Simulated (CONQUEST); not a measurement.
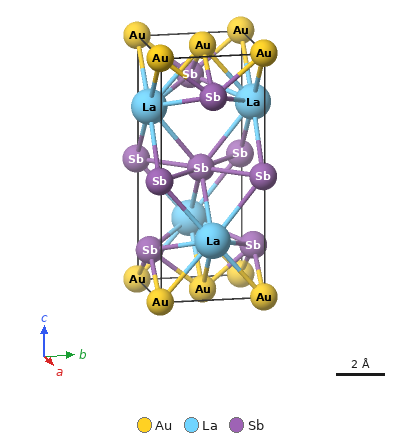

Figure 1. The structure as given in the input (ball-and-stick view of the cell of the calculation, seen slightly off an axis).

## Single-point calculation, with input and output: LaSb₂Au

LaSb₂Au (8 atoms in the cell), computed with Kohn-Sham DFT of a periodic cell, PBE, PseudoDojo NC PBE, no spin polarisation (CONQUEST 1.3).

The structure derives from an entry of the Crystallography Open Database. It belongs to a series of runs on one base structure; here: atoms moved at random by about 0.05 A.

## Input
```
IO.Title LaSb2Au
IO.Coordinates coords.dat
IO.FractionalAtomicCoords T
IO.Iprint 2
IO.Iprint_init 1
General.NumberOfSpecies 3
General.PseudopotentialType hamann
AtomMove.TypeOfRun static
AtomMove.FullStress T
Grid.GridCutoff 120
DM.SolutionMethod diagon
Diag.MPMesh T
Diag.GammaCentred T
Diag.MPMeshX 6
Diag.MPMeshY 6
Diag.MPMeshZ 3
Diag.kT 0.00183747
minE.SCTolerance 1e-6
SC.MaxIters 100
IO.AtomChargeOutput T
%block ChemicalSpeciesLabel
1 196.970 Au
2 138.910 La
3 121.750 Sb
%endblock
```

Hardware: 1 thread of Intel Xeon (Sapphire Rapids), 64 GiB of memory available, shared host.

Launch command:
```bash
OMP_NUM_THREADS=1 Conquest
```

## Log
```
Simulation cell dimensions:     8.3828 a0 x     8.3828 a0 x    19.7136 a0

      Atomic coordinates (a0)
         Atom         X         Y         Z  Species
            1    4.2765    4.2622   19.7123        1
            2    0.0536    8.2918    0.0698        1
            3    4.2594    8.3405   14.9407        2
            4    0.0944    4.1390    4.8142        2
            5    4.1444    4.1532    9.7758        3
            6    8.2625    8.2761    9.7759        3
            7    4.2294    8.3748    3.3408        3
            8    8.2477    4.2485   16.3864        3

         Monkhorst-Pack mesh:   6 x   6 x   3 gamma-centred
        This calculation includes non-local pseudopotentials,
         with a maximum core radius of      9.40181504

    Job title: LaSb2Au
    Job to be run: static calculation

    Ground state search:
      Support functions represented with PAO basis
      1:1 PAO to SF mapping
      Non-spin-polarised electrons
      Solving for the K matrix using diagonalisation
      Using Fermi-Dirac smearing

    Integration grid size:     48 x   48 x  100

    Integration grid spacing:  0.175 a0 x 0.175 a0 x 0.197 a0

    Number of species:  3
    --------------------------------------------------------
    |   #  mass (au)  Charge (e)  SF Rad (a0)  NSF  Label  |
    --------------------------------------------------------
    |   1    196.970      19.000        7.491   19  Au     |
    |   2    138.910      11.000        9.660   19  La     |
    |   3    121.750      15.000        7.688   18  Sb     |
    --------------------------------------------------------
          SCF tolerance:                 0.00000100
          SCF iterations:               100

    The functional used will be GGA PBE96

           radial cut-off to be used is taken to be max PAO cut-off radius for this species:    7.115108

           greatest ang. mom. for making density from PAOs:  2

           radial cut-off to be used is taken to be max PAO cut-off radius for this species:    9.401815

           greatest ang. mom. for making density from PAOs:  2

           radial cut-off to be used is taken to be max PAO cut-off radius for this species:    7.435009

           greatest ang. mom. for making density from PAOs:  2
    Minimum blocs/proc is     3600. Maximum blocs/proc is     3600
    set_atom_dens: In set_atomic_density, electrons :     120.000000000000
 matrix_size & matrix_size_padH =          148         148

    Screened ion int: energy:    -554.107793986187 Ha

    new_SC_potl: Starting.  Tolerance:  0.10000E-05

    PulayMixSC: Starting Pulay mixing, A_up =  0.500 A_dn =  0.500
    PulayMixSC: Spin non-polarised calculation.
          Harris-Foulkes Energy            :      -730.618878069712082 Ha
          GroundState Energy (E-(1/2)TS)   :      -730.619142615821715 Ha
          Free Energy (E-TS)               :      -730.619407161931349 Ha
          DFT Total Energy                 :      -730.243067177063267 Ha
          Total number of electrons        :       120.000000000000639
    PulayMixSC: Pulay iteration     1 residual:              0.17324E-02
          Harris-Foulkes Energy            :      -730.717216071956614 Ha
          GroundState Energy (E-(1/2)TS)   :      -730.717602589430612 Ha
          Free Energy (E-TS)               :      -730.717989106904611 Ha
          DFT Total Energy                 :      -729.470630773710013 Ha
          Total number of electrons        :       120.000090852861888
    PulayMixSC: Pulay iteration     2 residual:              0.14602E-02
          Harris-Foulkes Energy            :      -730.759166885869490 Ha
          GroundState Energy (E-(1/2)TS)   :      -730.759737616503685 Ha
          Free Energy (E-TS)               :      -730.760308347137880 Ha
          DFT Total Energy                 :      -728.380157872780046 Ha
          Total number of electrons        :       120.000108481037344
    PulayMixSC: Pulay iteration     3 residual:              0.15278E-02
          Harris-Foulkes Energy            :      -730.541211421712205 Ha
          GroundState Energy (E-(1/2)TS)   :      -730.541369622157163 Ha
          Free Energy (E-TS)               :      -730.541527822602006 Ha
          DFT Total Energy                 :      -730.492023699759443 Ha
          Total number of electrons        :       120.000121991049795
    PulayMixSC: Pulay iteration     4 residual:              0.28669E-03
          Harris-Foulkes Energy            :      -730.537893738620141 Ha
          GroundState Energy (E-(1/2)TS)   :      -730.538074014810377 Ha
          Free Energy (E-TS)               :      -730.538254291000612 Ha
          DFT Total Energy                 :      -730.505234235010107 Ha
          Total number of electrons        :       120.000147676215562
    PulayMixSC: Pulay iteration     5 residual:              0.19411E-03
          Harris-Foulkes Energy            :      -730.537275767349342 Ha
          GroundState Energy (E-(1/2)TS)   :      -730.537514593771903 Ha
          Free Energy (E-TS)               :      -730.537753420194349 Ha
          DFT Total Energy                 :      -730.500254573320717 Ha
          Total number of electrons        :       120.000162646613944
    PulayMixSC: Pulay iteration     6 residual:              0.16219E-03
          Harris-Foulkes Energy            :      -730.533137204341756 Ha
          GroundState Energy (E-(1/2)TS)   :      -730.533408414438782 Ha
          Free Energy (E-TS)               :      -730.533679624535694 Ha
          DFT Total Energy                 :      -730.532665830499241 Ha
          Total number of electrons        :       120.000165198819971
    PulayMixSC: Pulay iteration     7 residual:              0.36184E-04
          Harris-Foulkes Energy            :      -730.533047432830472 Ha
          GroundState Energy (E-(1/2)TS)   :      -730.533329922856637 Ha
          Free Energy (E-TS)               :      -730.533612412882803 Ha
          DFT Total Energy                 :      -730.533010394660096 Ha
          Total number of electrons        :       120.000169594679662
    PulayMixSC: Pulay iteration     8 residual:              0.16163E-04
          Harris-Foulkes Energy            :      -730.533095488637059 Ha
          GroundState Energy (E-(1/2)TS)   :      -730.533363297933647 Ha
          Free Energy (E-TS)               :      -730.533631107230235 Ha
          DFT Total Energy                 :      -730.532924602884236 Ha
          Total number of electrons        :       120.000169894960436
    PulayMixSC: Pulay iteration     9 residual:              0.12189E-04
          Harris-Foulkes Energy            :      -730.533046135050654 Ha
          GroundState Energy (E-(1/2)TS)   :      -730.533327347635463 Ha
          Free Energy (E-TS)               :      -730.533608560220387 Ha
          DFT Total Energy                 :      -730.533031580149554 Ha
          Total number of electrons        :       120.000171458848129
    PulayMixSC: Pulay iteration    10 residual:              0.39531E-05
          Harris-Foulkes Energy            :      -730.533049503243319 Ha
          GroundState Energy (E-(1/2)TS)   :      -730.533327959897065 Ha
          Free Energy (E-TS)               :      -730.533606416550811 Ha
          DFT Total Energy                 :      -730.533049240345349 Ha
          Total number of electrons        :       120.000172236469055
    PulayMixSC: Pulay iteration    11 residual:              0.10908E-05
          Harris-Foulkes Energy            :      -730.533049867142836 Ha
          GroundState Energy (E-(1/2)TS)   :      -730.533328052743059 Ha
          Free Energy (E-TS)               :      -730.533606238343282 Ha
          DFT Total Energy                 :      -730.533049130192921 Ha
          Total number of electrons        :       120.000172121677792
    PulayMixSC: Pulay iteration    12 residual:              0.77527E-06
    PulayMixSC: Reached SCF tolerance of  0.77527E-06 after     12 iterations
      | Number of electrons      =       120.000172
      |* band energy as 2Tr[K.H] =      -126.210084486809535 Ha
      |  screened ion-ion energy =      -554.107793986186834 Ha
      |  Ha correction           =         4.164716966791500 Ha
      |  XC correction           =       -54.379858496754970 Ha
      | GS Energy as E-(1/2)TS   =      -730.533328052743059 Ha
      | Free Energy as E-TS      =      -730.533606238343282 Ha
      |* Harris-Foulkes energy   =      -730.533049867142836 Ha
      |* DFT total energy        =      -730.533049130192921 Ha
      |  estimated accuracy      =        -0.000000736949914 Ha

    force: Forces on atoms (Ha/a0)
    force:  Atom   X              Y              Z
    force:     1  -0.0087093092  -0.0068827529   0.0018319762
    force:     2   0.0026035680   0.0072390975  -0.0033024736
    force:     3  -0.0120774192   0.0065186382  -0.0165732628
    force:     4  -0.0039595961   0.0009565356   0.0103440488
    force:     5   0.0000910852  -0.0009908482   0.0043391612
    force:     6   0.0029498525   0.0022818261   0.0037828475
    force:     7   0.0013198214   0.0023344788   0.0118235162
    force:     8   0.0185015455  -0.0112906187  -0.0122439028

    force: Maximum force :        0.01850155(Ha/a0) on atom         8 in x direction
    force: Force Residual:        0.01413336 Ha/a0
    force: Total stress:         -6.49749175     0.05751125     0.23924633 GPa
                             0.05751125    -6.30855230    -0.45206247
                             0.23924633    -0.45206247    -5.83681684
    force: Average pressure:      6.21428696 GPa

    force: Finished force
    get_E_and_F: Change in energy during last step of electronic optimisation: -0.36390E-06

    BIBLIOGRAPHY: Please consider citing the following references in the conquest.bib file

    CONQUEST:         Bowler2002pt, Miyazaki2004, Nakata2020
    Basis:            Bowler2019
    DM:               Bowler:2006xr
    Pseudopotentials: Hamann2013, Bowler2019
    XC functional:    Perdew1996
```

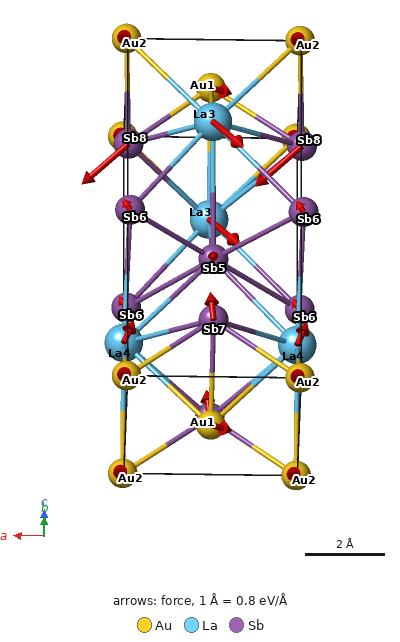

Figure 2. Forces on the atoms as red arrows (ball-and-stick view of the cell of the calculation, seen at an oblique angle; atoms are numbered from 1 in the order of the input). The largest act on Sb8 (1.28 eV/Å); La3 (1.11 eV/Å); Sb7 (0.62 eV/Å); Au1 (0.58 eV/Å), among others. The geometry is not a stationary point of this energy.

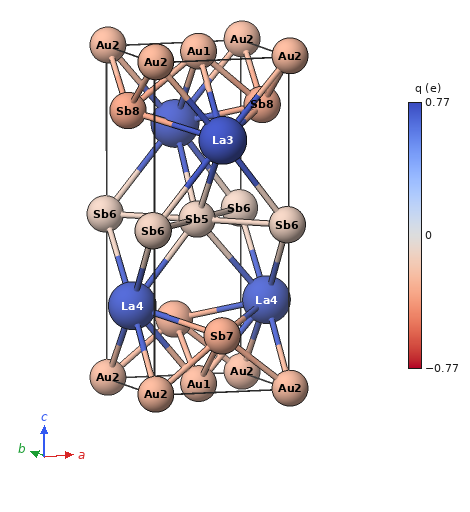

Figure 3. Mulliken charges, as the colour of each atom (ball-and-stick view of the cell of the calculation, seen slightly off an axis; atoms are numbered from 1 in the order of the input). By element: Au −0.26, La +0.71 to +0.73 and Sb −0.35 to −0.12 e.

## Summary

```json
{"quantity": "outcome", "value": "converged"}
{"quantity": "space group (tolerance 0.01 Å)", "value": "P1 (1)"}
{"quantity": "electrons treated", "value": "120"}
{"quantity": "free energy", "value": "−19878.8321 eV"}
{"quantity": "Fermi energy", "value": "−4.925 eV"}
{"quantity": "gap on the k-point mesh", "value": "none (metallic)"}
{"quantity": "pressure", "value": "6.21 GPa"}
{"quantity": "largest force (length of the vector)", "value": "1.280 eV/Å"}
{"quantity": "wall time", "value": "4.6 min"}
{"quantity": "peak memory", "value": "2.2 GiB"}
```

## Remarks

Spin–orbit coupling is left out, which matters for Au. The cell is under a pressure of 6.2 GPa at this level, so it is not at its equilibrium volume.
